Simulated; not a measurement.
**Single-point calculation of NbAs2**

System: NbAs2 (C2/m, 12 atoms in the cell).
Method: DFT r2SCAN, scalar-relativistic, plane waves, PAW, no spin polarisation.

The structure derives from an entry of the Crystallography Open Database. It belongs to a series of runs on one base structure; here: the same crystal in its conventional cell.

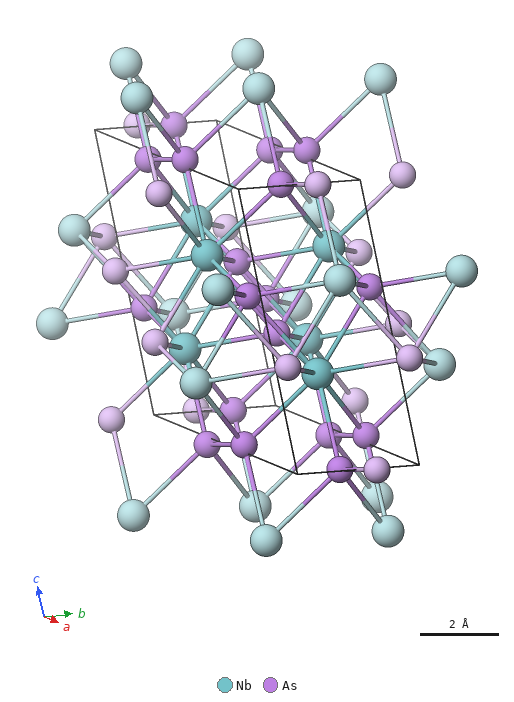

Fig. 1: The structure as given in the input (ball-and-stick view of the cell of the calculation, seen slightly off an axis; neighbours outside the cell are drawn fainter). An atom can appear more than once, as a periodic image.

## The input
```yaml
crystal:
  lattice:
    - [9.374644415, 0.0, 0.0]
    - [0.0, 3.415922022, 0.0]
    - [-3.8573670875, 0.0, 6.8265569576]
  atoms:
    - { symbol: Nb, position: [0.8427013877, 0.5, 0.3034834767] }
    - { symbol: Nb, position: [0.1572986123, 0.5, 0.6965165233] }
    - { symbol: Nb, position: [0.3427013877, 0.0, 0.3034834767] }
    - { symbol: Nb, position: [0.6572986123, 0.0, 0.6965165233] }
    - { symbol: As, position: [0.6406323757, 0.0, 0.0286180178] }
    - { symbol: As, position: [0.3593676243, 0.0, 0.9713819822] }
    - { symbol: As, position: [0.0948203384, 0.0, 0.3949168751] }
    - { symbol: As, position: [0.9051796616, 0.0, 0.6050831249] }
    - { symbol: As, position: [0.1406323757, 0.5, 0.0286180178] }
    - { symbol: As, position: [0.8593676243, 0.5, 0.9713819822] }
    - { symbol: As, position: [0.5948203384, 0.5, 0.3949168751] }
    - { symbol: As, position: [0.4051796616, 0.5, 0.6050831249] }
basis:
  ecutwfc: 500
kpoints:
  mp_grid: { grid: [6, 10, 6] }
hamiltonian:
  xc: r2scan
scf:
  occupations: { method: gaussian, width: 0.1 }
output:
  forces: true
  stress: true
  eigenvalues: true
  write_density: true
  write_potential: true
  elf: true
  volumetric_format: npy
```

Launched with:
```bash
dft run input.yaml --threads 1 --pin off --max-ram 2560MiB --backend cpu --events-out ev --progress --plain --runs-dir out
```

## Output
```
Engine: dft, x86_64-unknown-linux-gnu
Pseudopotentials: kind: paw
Pseudopotential: Nb, paw, valence charge 13, recommended cutoff 500 eV (meta_gga), Nb.paw
Pseudopotential: As, paw, valence charge 15, recommended cutoff 500 eV (meta_gga), As.paw
Functional definition: r2SCAN
  parameter k0 = 0.174
  parameter k1 = 0.065
  parameter a1 = 4.9479
  exchange = r2scan_x(k0 = k0, k1 = k1, a1 = a1)
  correlation = r2scan_c
Crystal: 12 atoms, lattice volume = 218.607 Å³
Basis set: ecut = 500 eV, 5549 PW (Γ), exchange–correlation on 288×100×240 points (64 copies of the dense FFT grid, shifted against one another)
Bands: 104, of which v1, the nominal top of the filled ones, is band 86 counted from 1 (85 counted from 0)
Symmetry: 8 space group operations
Space group: C2/m (ITA 12), of the structure as read, at distance tolerance 6.0e-5 Å
k-points: 120 of 360
Non-local potential: Nb, projectors of the file, l = 0: 3, l = 1: 2, l = 2: 2, l = 3: 1
Non-local potential: As, projectors of the file, l = 0: 2, l = 1: 2, l = 2: 3, l = 3: 1
PAW form: soft (Blöchl's): semilocal exchange-correlation on the pseudo side does not see the compensation charge
PAW frozen core: Nb, regenerated for the run's functional (the file was generated under x = pbe(κ = 0.804, μ = 0.2195149727645171), c = pbe(β = 0.06672455060314922))
PAW frozen core: As, regenerated for the run's functional (the file was generated under x = pbe(κ = 0.804, μ = 0.2195149727645171), c = pbe(β = 0.06672455060314922))
PAW one-centre angular grid: Nb, 590 points (default); XC on 160 Gauss nodes
PAW one-centre angular grid: As, 590 points (default); XC on 160 Gauss nodes
Initial density: superposition of atomic densities (neutral atoms: chi_scale 0, normalization atom), corrected by the library's trained network
Initial wavefunctions: pseudopotential atomic-orbital guess
Functional: x = r2scan, c = r2scan; τ floored in thin density (d = 2e-4 eV/Å³)
SCF iter   1: F=—  HF=-57178.392406 eV  |F-HF|=—  |Δ(HF+E_count)|=         —  Δρ=1.23e-2  dr2=6.09e-1  dr2_τ=8.52e-2  ethr=1.77e-3  ⟨swp⟩=5.7  Hψ=42286  notcnv=0  defer=60
preconditioner: auto → Kerker (q_TF=auto, 2.621 Å⁻¹)  [metal: Δε(μ)=0.040 eV  Ē_g=8.165 eV  σ=0.100 eV  W_gap=0.22  n_scr=72 (ndim 8)  ℏωp=19.5 eV  f_vac=0.000  D(μ)=0.82/eV (n_scr^D=2)]
SCF iter   2: F=—  HF=-57178.446019 eV  |F-HF|=—  |Δ(HF+E_count)|=   5.36e-2  Δρ=5.05e-3  dr2=4.49e-2  dr2_τ=1.40e-2  ethr=3.54e-4  ⟨swp⟩=2.1  Hψ=18979  notcnv=0  defer=1369
SCF iter   3: F=—  HF=-57178.457865 eV  |F-HF|=—  |Δ(HF+E_count)|=   1.18e-2  Δρ=2.57e-3  dr2=9.51e-3  dr2_τ=3.53e-4  ethr=2.61e-5  ⟨swp⟩=2.6  Hψ=17898  notcnv=0  defer=1369
SCF iter   4: F=—  HF=-57178.462446 eV  |F-HF|=—  |Δ(HF+E_count)|=   4.58e-3  Δρ=7.38e-4  dr2=1.15e-3  dr2_τ=4.83e-5  ethr=5.53e-6  ⟨swp⟩=2.0  Hψ=14493  notcnv=0  defer=1369
SCF iter   5: F=—  HF=-57178.462823 eV  |F-HF|=—  |Δ(HF+E_count)|=   3.78e-4  Δρ=2.12e-4  dr2=1.16e-4  dr2_τ=3.43e-6  ethr=6.71e-7  ⟨swp⟩=2.0  Hψ=17386  notcnv=0  defer=1369
SCF iter   6: F=—  HF=-57178.462878 eV  |F-HF|=—  |Δ(HF+E_count)|=   5.44e-5  Δρ=5.62e-5  dr2=9.06e-6  dr2_τ=3.07e-7  ethr=6.72e-8  ⟨swp⟩=2.0  Hψ=14715  notcnv=0  defer=1369
SCF iter   7: F=—  HF=-57178.462563 eV  |F-HF|=—  |Δ(HF+E_count)|=   3.14e-4  Δρ=1.27e-5  dr2=4.92e-7  dr2_τ=1.29e-8  ethr=5.27e-9  ⟨swp⟩=2.0  Hψ=16209  notcnv=0  defer=1369
SCF iter   8: F=—  HF=-57178.462563 eV  |F-HF|=—  |Δ(HF+E_count)|=   1.85e-7  Δρ=3.90e-6  dr2=8.39e-8  dr2_τ=1.66e-9  ethr=5.81e-11  ⟨swp⟩=13.2  Hψ=96052  notcnv=0
SCF iter   9: F=-57178.462563 eV  HF=-57178.462563 eV  |F-HF|=1.16e-9  |Δ(HF+E_count)|=   4.85e-8  Δρ=2.31e-6  dr2=1.51e-8  dr2_τ=4.70e-10  ethr=4.88e-11  ⟨swp⟩=7.1  Hψ=67898  notcnv=0
SCF 1 converged in 9 iterations: F = -57178.462563 eV  dr2 = 1.51e-8
  greatest PAW one-centre occupation: 1.000 electrons in one spin orbital (limit 2), on the Nb atom at site 3 (counted from 0), in its partial waves of l = 0
SCF converged after 9 iterations
Free energy (F): -57178.462563 eV
Harris-Foulkes:  -57178.462563 eV  (|F-HF|=1.16e-9)
Internal energy: -57178.458919 eV  (E = F + TS)
E sigma→0 (E₀):  -57178.460741 eV
Entropy (-TS):   -0.003644 eV (-0.304 meV/atom)
Fermi energy:    14.349045 eV
--- Per-component energies (eV) ---
  E_band       = -1964.198449
  E_kinetic    = 2404.309105
  E_local      = -14867.685167  (includes V_loc(G=0)·N_el)
  E_nonlocal   = -4883.025721
  E_hartree    = 7795.605067
  E_xc         = -1277.828988
  E_vxc        = -1628.092391  (∫ρ·V_xc dr)
  E_paw        = -27144.266781  (= ΣΔE_a)
  E_vpaw       = 1325.214637  (= ΣTr[D̂ρ^β])
  E_aug_tail   = -0.000029  (compensation charges beyond the density's cutoff)
  E_vtau       = 93.867737  (kinetic-family band-sum trace: ∫τ·v_τ [+ j·A + Jᵃ·Aᵃ] dr)
  E_ewald      = -19193.137420
  E_core_change = -12.428985  (= ΣΔE_core)
  E_smearing   = -0.003644  (= −TS)
  E_closure    = 0.000000  (closes the sum)
  Σ components = -57178.462563   (vs F -57178.462563, Δ=0.00e0)
--- Forces (eV/Å), atoms counted from 1 ---
  atom   1  Nb     0.00478841     0.00000000     0.00423410
  atom   2  Nb    -0.00478841    -0.00000000    -0.00423410
  atom   3  Nb     0.00478841     0.00000000     0.00423410
  atom   4  Nb    -0.00478841    -0.00000000    -0.00423410
  atom   5  As    -0.00848152     0.00000000    -0.00204913
  atom   6  As     0.00848152    -0.00000000     0.00204913
  atom   7  As    -0.00219651     0.00000000     0.00119087
  atom   8  As     0.00219651    -0.00000000    -0.00119087
  atom   9  As    -0.00848152     0.00000000    -0.00204913
  atom  10  As     0.00848152    -0.00000000     0.00204913
  atom  11  As    -0.00219651     0.00000000     0.00119087
  atom  12  As     0.00219651    -0.00000000    -0.00119087
  max |Σ_I F_I| component: 4.34e-18 eV/Å
--- Stress (GPa, compression-positive) ---
       -0.042953       0.000000      -0.007988
        0.000000       0.048268       0.000000
       -0.007988       0.000000      -0.014440
  P = ⅓ Tr σ = -0.0030 GPa (-0.030 kbar)
--- Band table (eV; the first three rows and the last of 120) ---
  k-point 0: bands = ["-42.5324", "-42.5315", "-42.5029", "-42.5024", "-22.0727", "-22.0637", "-22.0371", "-21.9995", "-21.9949", "-21.9785", "-21.9673", "-21.9563", "-21.9478", "-21.9364", "-21.9296", "-21.9135", "-21.9033", "-21.8986", "-21.8986", "-21.8946", "-21.8916", "-21.8804", "-21.8760", "-21.8678", "-21.7191", "-21.7155", "-21.7082", "-21.7058", "-21.7022", "-21.7019", "-21.6994", "-21.6982", "-21.6885", "-21.6865", "-21.6804", "-21.6773", "-21.6767", "-21.6766", "-21.6759", "-21.6751", "-21.6678", "-21.6626", "-21.6528", "-21.6519", "-18.0562", "-18.0357", "-17.9608", "-17.9241", "-17.8956", "-17.8848", "-17.8308", "-17.8238", "-17.7939", "-17.7915", "-17.7365", "-17.7224", "0.0061", "1.9236", "1.9521", "2.0835", "2.4647", "2.7945", "3.8680", "5.4934", "8.1849", "9.0915", "9.4786", "9.7077", "10.0169", "10.1437", "11.4009", "11.5937", "11.8280", "12.2550", "12.2940", "12.4035", "12.4510", "12.5297", "12.6338", "13.2039", "13.3497", "13.3517", "13.4257", "14.0531", "14.0818", "14.2487", "14.8238", "15.1518", "15.1938", "15.6967", "16.2301", "16.3981", "16.7054", "16.9438", "17.2654", "17.5430", "17.7040", "17.9589", "17.9909", "18.2275", "18.3457", "18.8710", "19.1331", "19.6015"]
  k-point 1: bands = ["-42.5323", "-42.5316", "-42.5028", "-42.5025", "-22.0727", "-22.0637", "-22.0371", "-21.9995", "-21.9949", "-21.9785", "-21.9673", "-21.9563", "-21.9478", "-21.9364", "-21.9296", "-21.9135", "-21.9032", "-21.8986", "-21.8986", "-21.8946", "-21.8916", "-21.8804", "-21.8760", "-21.8678", "-21.7190", "-21.7155", "-21.7082", "-21.7058", "-21.7022", "-21.7019", "-21.6994", "-21.6982", "-21.6885", "-21.6865", "-21.6804", "-21.6773", "-21.6767", "-21.6766", "-21.6760", "-21.6751", "-21.6678", "-21.6626", "-21.6528", "-21.6519", "-18.0515", "-18.0408", "-17.9575", "-17.9267", "-17.8947", "-17.8861", "-17.8301", "-17.8246", "-17.7932", "-17.7922", "-17.7332", "-17.7256", "0.0822", "1.7402", "1.8277", "2.0376", "2.5402", "2.9630", "3.9565", "5.4999", "8.2600", "9.0625", "9.2438", "9.4615", "9.6618", "10.9543", "11.6157", "11.6482", "11.8798", "11.9063", "12.1521", "12.3545", "12.5906", "12.6451", "12.7990", "13.0983", "13.3268", "13.3530", "13.4376", "13.8281", "14.1627", "14.1663", "14.9515", "15.3157", "15.3304", "15.8476", "15.9525", "16.2463", "16.4771", "16.8720", "17.2531", "17.4230", "17.6808", "18.0111", "18.2567", "18.2995", "18.4369", "18.6311", "19.1287", "19.5681"]
  k-point 2: bands = ["-42.5321", "-42.5318", "-42.5027", "-42.5026", "-22.0727", "-22.0637", "-22.0371", "-21.9995", "-21.9949", "-21.9787", "-21.9673", "-21.9563", "-21.9478", "-21.9364", "-21.9295", "-21.9135", "-21.9032", "-21.8987", "-21.8986", "-21.8946", "-21.8916", "-21.8804", "-21.8760", "-21.8677", "-21.7190", "-21.7154", "-21.7082", "-21.7058", "-21.7022", "-21.7020", "-21.6994", "-21.6982", "-21.6885", "-21.6865", "-21.6804", "-21.6773", "-21.6767", "-21.6766", "-21.6760", "-21.6750", "-21.6678", "-21.6626", "-21.6529", "-21.6519", "-18.0499", "-18.0415", "-17.9520", "-17.9324", "-17.8929", "-17.8884", "-17.8287", "-17.8259", "-17.7936", "-17.7918", "-17.7321", "-17.7270", "0.2859", "1.3566", "1.7229", "1.8509", "2.7915", "3.1534", "4.0955", "5.5097", "8.5001", "8.5998", "9.0533", "9.2853", "9.7028", "11.1920", "11.7581", "11.8523", "12.0231", "12.0375", "12.0978", "12.4739", "12.5625", "12.5694", "12.6741", "13.1511", "13.2469", "13.4495", "13.5943", "13.6751", "13.9546", "14.2976", "14.9345", "14.9461", "15.8072", "15.9159", "16.0858", "16.1132", "16.2271", "17.0684", "17.0969", "17.2250", "17.7127", "17.8331", "17.9600", "18.2673", "18.3129", "18.9204", "19.2037", "19.3880"]
  k-point 119: bands = ["-42.5177", "-42.5177", "-42.4889", "-42.4889", "-22.0648", "-22.0648", "-22.0249", "-22.0249", "-21.9785", "-21.9785", "-21.9661", "-21.9661", "-21.9383", "-21.9383", "-21.9207", "-21.9207", "-21.9036", "-21.9036", "-21.9007", "-21.9007", "-21.8814", "-21.8814", "-21.8692", "-21.8692", "-21.7161", "-21.7161", "-21.7128", "-21.7128", "-21.6945", "-21.6945", "-21.6938", "-21.6938", "-21.6906", "-21.6906", "-21.6838", "-21.6838", "-21.6777", "-21.6777", "-21.6730", "-21.6730", "-21.6639", "-21.6639", "-21.6508", "-21.6508", "-18.0525", "-18.0525", "-18.0016", "-18.0016", "-17.9868", "-17.9868", "-17.9125", "-17.9125", "-17.8629", "-17.8629", "-17.6981", "-17.6981", "2.2266", "2.2266", "2.9250", "2.9250", "3.8060", "3.8060", "4.4668", "4.4668", "8.5850", "8.5850", "8.8281", "8.8281", "9.5869", "9.5869", "9.6892", "9.6892", "10.5176", "10.5176", "11.5691", "11.5691", "11.8508", "11.8508", "12.2836", "12.2836", "12.5614", "12.5614", "12.7655", "12.7655", "13.5944", "13.5944", "15.0032", "15.0032", "15.7382", "15.7382", "16.5150", "16.5150", "16.9883", "16.9883", "17.6538", "17.6538", "17.7760", "17.7760", "18.2966", "18.2966", "18.3611", "18.3611", "19.0946", "19.0946"]
```

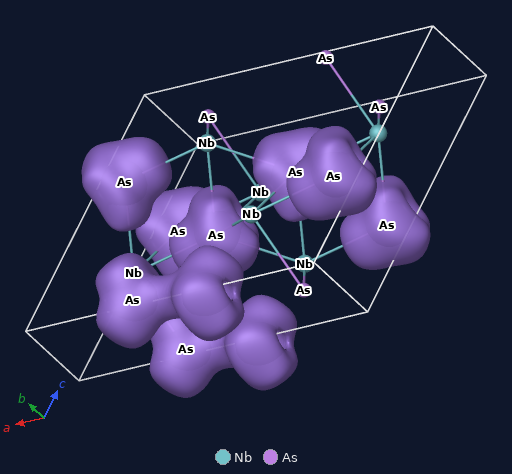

Fig. 2: Isosurface of the electron localisation function at 0.55 (purple), seen at an oblique angle. Only the valence region is drawn (cores and ρ < 0.01 e/Å³ removed). Sticks mark near contacts. The outline is the cell set on symmetry axes. Nb–As (2.67 Å): the ELF peaks at about 0.75 between the atoms. The fields are those of the smooth PAW valence density.

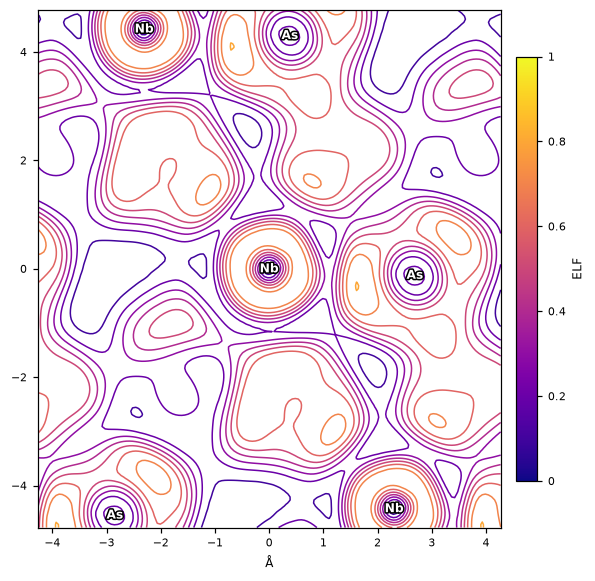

Fig. 3: ELF on the (11̄0) plane of the conventional cell. Nb–As (2.68 Å): the ELF peaks at about 0.80 between the atoms. Nb–As (2.68 Å): the ELF peaks at about 0.80 between the atoms. The strong features right at Nb lie inside the PAW spheres (semicore, d or f shells) and say nothing about bonding.

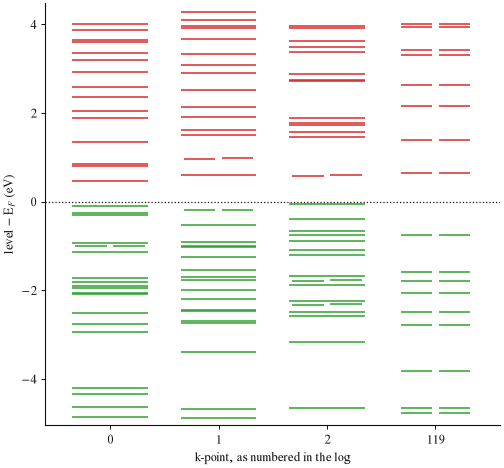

Fig. 4: Kohn–Sham levels near the Fermi level (dotted) at the few k-points that the log prints; levels within 0.02 eV of each other stand side by side. The system is metallic on the full mesh.

## Key numbers

```json
{"quantity": "outcome", "value": "converged"}
{"quantity": "space group (tolerance 0.01 Å)", "value": "C2/m (12)"}
{"quantity": "electrons treated", "value": "172"}
{"quantity": "free energy", "value": "−57178.4626 eV"}
{"quantity": "Fermi energy", "value": "14.349 eV"}
{"quantity": "gap on the k-point mesh", "value": "none (metallic)"}
{"quantity": "pressure", "value": "0.00 GPa"}
{"quantity": "largest force (length of the vector)", "value": "0.009 eV/Å"}
{"quantity": "hardware", "value": "1 thread of Intel Xeon @ 2.70GHz, 189 GiB of memory available, shared host"}
{"quantity": "wall time", "value": "7.5 min"}
{"quantity": "peak memory", "value": "2.2 GiB"}
```
